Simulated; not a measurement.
# Cost against accuracy in the optics of NaHgF3 (model structure), part 2 of 2

How far do the settings move the optical read-outs of NaHgF3 (model structure)? The cell was made here by substitution or stacking, whether or not such a phase is known. It was built so: All Cd replaced by Hg and K replaced by Na in the Pm-3m structure of KCdF3.

DFT, PBE, plane-wave PAW, default files, scalar-relativistic, independent-particle optical response without local fields.

So far, electronic dielectric constant ε∞, mean over x, y and z (by symmetry where fewer were run): step 3 (spectrum) 2.97.

## 6. All-electron LAPW

An all-electron basis checks the pseudopotential approximation; it sums at mesh points, without interpolation.

This step: DFT, PBE, all-electron LAPW, scalar-relativistic, independent-particle optical response without local fields.

The input, input.yaml:

```yaml
crystal:
  lattice:
    - [4.5605912739, 0.0, 0.0]
    - [0.0, 4.5605912739, 0.0]
    - [0.0, 0.0, 4.5605912739]
  atoms:
    - { symbol: Hg, position: [0.5, 0.5, 0.5] }
    - { symbol: Na, position: [0.0, 0.0, 0.0] }
    - { symbol: F, position: [0.5, 0.5, 0.0] }
    - { symbol: F, position: [0.5, 0.0, 0.5] }
    - { symbol: F, position: [0.0, 0.5, 0.5] }
kpoints:
  mp_grid: { grid: [5, 5, 5] }
scf:
  occupations: { method: fixed }
hamiltonian:
  xc: pbe
  pseudopotentials: { kind: all_electron, lapw: {} }
output:
  optics:
    e_range: [0, 22]
    de: 0.05
    sigma: 0.1
    nscf_kmesh: { grid: [8, 8, 8] }
    bands: { spectra_wanted_up_to: 22 }
```

Launch:

```bash
$ dft run input.yaml --threads 4 --pin off --max-ram 8192MiB --backend cpu --events-out ev --progress --plain --runs-dir out
```

Numbers of over 12 decimals in the logs are rounded to 6 here.

The program printed:

```text
[...]
Crystal: 5 atoms, lattice volume = 94.856 Å³
Basis set: ecut = 391.597996 eV, 1743 PW (Γ), exchange–correlation at level 2
Bands: 48, of which v1, the nominal top of the filled ones, is band 40 counted from 1 (39 counted from 0)
[...]
k-points: 10 of 125
[...]
SCF 1 converged in 13 iterations: F = -546406.688640 eV  dr2 = 5.11e-12
[...]
SCF converged after 13 iterations
Free energy (F): -546406.688640 eV
[...]
Fermi energy:    3.653272 eV
[...]
(head of the table of spectra)
# eps_inf(xx yy zz) = 2.911338 2.911338 2.911338
# eps_inf_bands = summed_not_served
# eps_inf_summed_bands(xx yy zz) = 2.911338 2.911338 2.911338
# eps_inf_relative_error = 0.0064
# f_sum_n_eff(xx yy zz) = 27.275976 27.275976 27.275976 of n_electrons = 80.000000
# n_bands = 97
# n_bands_set_by = photon_energy
# valid_up_to_ev = 40.041235
# evaluated_top_ev = 385.050000
```

Wall time 66 s (4 threads of Arm Neoverse V1, shared host); peak memory 0.93 GiB; 4.3 min of CPU time.

Numbers from this step:

* electronic dielectric constant ε∞, mean over x, y and z (by symmetry where fewer were run): 2.911
* centre of weight of the strongest loss peak in the window: 15.78 eV
* least direct gap on the mesh: 2.832 eV
* bands summed: 97
* spectra valid up to: 40.04 eV
* electrons in the f-sum: 27.28

The sum runs over mesh points 0.17 Å⁻¹ apart with no interpolation, so peaks are partly noise of the mesh and static values carry its error.

The Im ε has structure finer than the step of the table below, so its rows give means over 1 eV, whole bins alone (the curve runs from 0 to 22 eV). Peaks (eV: height): base run 4.2: 3.63, 8.2: 1.87, 12.2: 1.54, 20.2: 0.928; all-electron LAPW 3.1: 2.17, 3.6: 5.02, 4.0: 5.13, 5.2: 2.04, 8.2: 2.16, 12.6: 1.70, 13.4: 1.80.

The runs together. Table of Im ε by photon energy; means over each step:

```
photon energy (eV)  base run  all-electron LAPW
                 2         0                  0
                 3     0.990              0.946
                 4      3.31               3.41
                 5      1.52               1.42
                 6     0.684              0.740
                 7     0.680              0.674
                 8      1.05               1.04
                 9     0.673              0.664
                10      1.20               1.18
                11     0.952              0.975
                12      1.36               1.36
                13      1.30               1.33
                14      1.17               1.17
                15     0.721              0.692
                16     0.937              0.941
                17     0.706              0.716
                18     0.460              0.436
                19     0.567              0.576
                20     0.618              0.619
                21     0.486              0.491
```

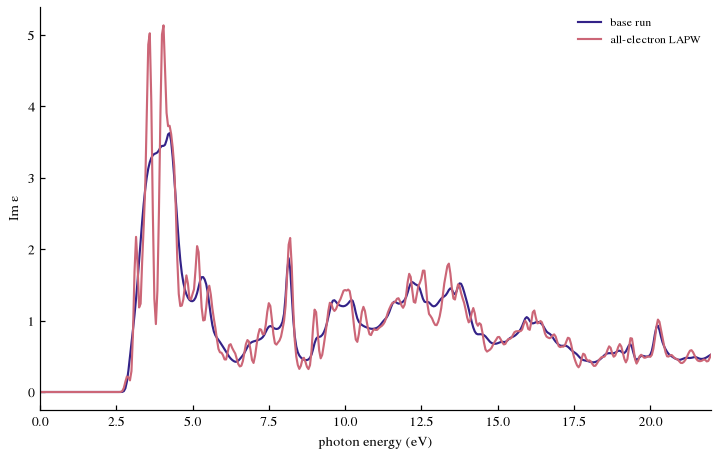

Im ε against photon energy.

ε∞ goes from 2.97 to 2.91, the least direct gap stays at 2.83 eV and the centre of weight of the strongest loss peak goes from 15.6 to 15.8 eV, at 3.1 times the base run's time. This run lacks the estimate for the higher bands; the summed bands alone gave 2.89 in the other. Part of this change is the error of a sum at mesh points without interpolation, not the method.

## 7. Cost and result

Times are for 4 threads of Arm Neoverse V1, shared host. The runs compared:

```
no.                                              run  centre of weight of the strongest loss peak in the window (eV)  electronic dielectric constant ε∞, mean over x, y and z (by symmetry where fewer were run)  least direct gap on the mesh (eV)   time  memory (GiB)
  1                                         spectrum                                                           15.63                                                                                       2.972                              2.835   21 s           1.0
  2  sum at the mesh points, 7×7×7 (k not converged)                                                           5.715                                                                                       2.972                              2.835  6.3 s          0.45
  3                            norm-conserving files                                                           15.61                                                                                       2.977                              2.810   74 s           2.0
  4              all-electron LAPW (k not converged)                                                           15.78                                                                                       2.911                              2.832   66 s          0.93
```

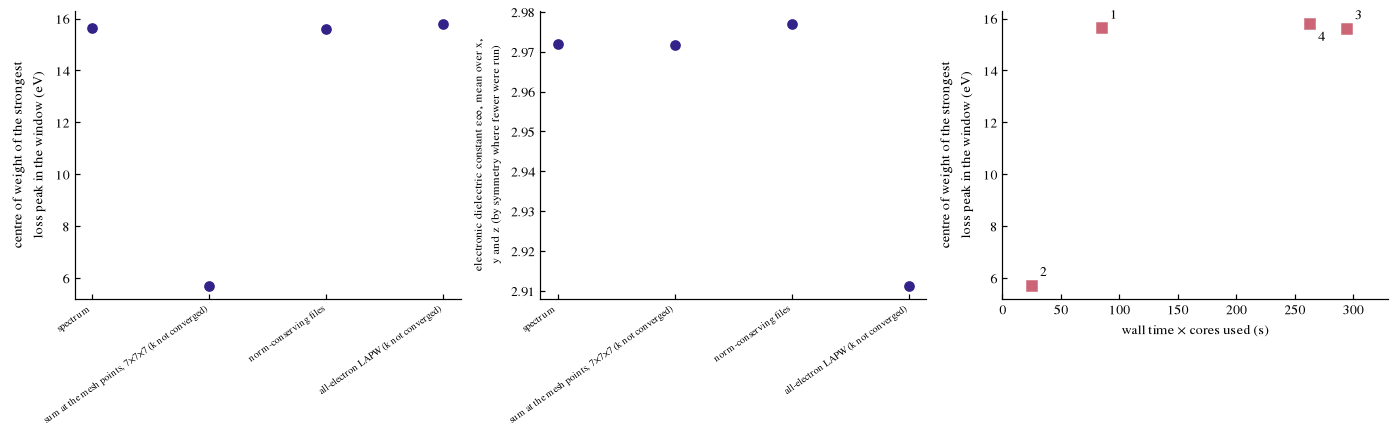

The series as plots; the last panel sets the first result against cost, with the runs numbered as in the table.

## 8. Results

```json
{"electronic dielectric constant ε∞, mean over x, y and z (by symmetry where fewer were run) (independent particles)": "2.97", "absorption onset, first axis (α over 10⁴ cm⁻¹, or the direct gap if that lies higher)": "2.85 eV", "main peak of Im epsilon, first axis": "4.23 eV", "centre of weight of the strongest loss peak in the window, first axis": "15.6 eV", "photocurrent from vertical transitions in a film 500 nm thick on a perfect mirror (two passes), AM1.5G, no front reflection, all carriers collected": "2.70 mA/cm²"}
```

**Reading.** ε∞ changes by under 1 % in “all-electron LAPW, against the summed bands alone”, “norm-conserving files” and “sum at the mesh points, 7×7×7”. Absorption passes 10⁴ cm⁻¹ from the direct gap on, 2.83 eV, inside the visible range. Excitons and phonon-assisted transitions are missing, and so are local fields; PBE gaps are as a rule too small, which pulls the onset down and ε∞ up, while the missing spin-orbit coupling works the other way with such heavy atoms. In the base run ε includes the program's bounded estimate of what the bands above those summed add. Spin-orbit coupling is left out although heavy atoms are present. The cell grew by 47 % in the relaxation, which can come from the guessed start or, where layers or molecules are weakly bound, from the missing dispersion term; a larger cell lowers ε.

[Logs are printed without paths, hosts, clocks, repeated set-up lines and the standing remarks that a program may print on its own settings, such as how far it seeks lower states.]

[Hosts, paths, dates, database ids (printed as entryN), source tags and the programs' standing remarks are cut or masked in the printed files.]
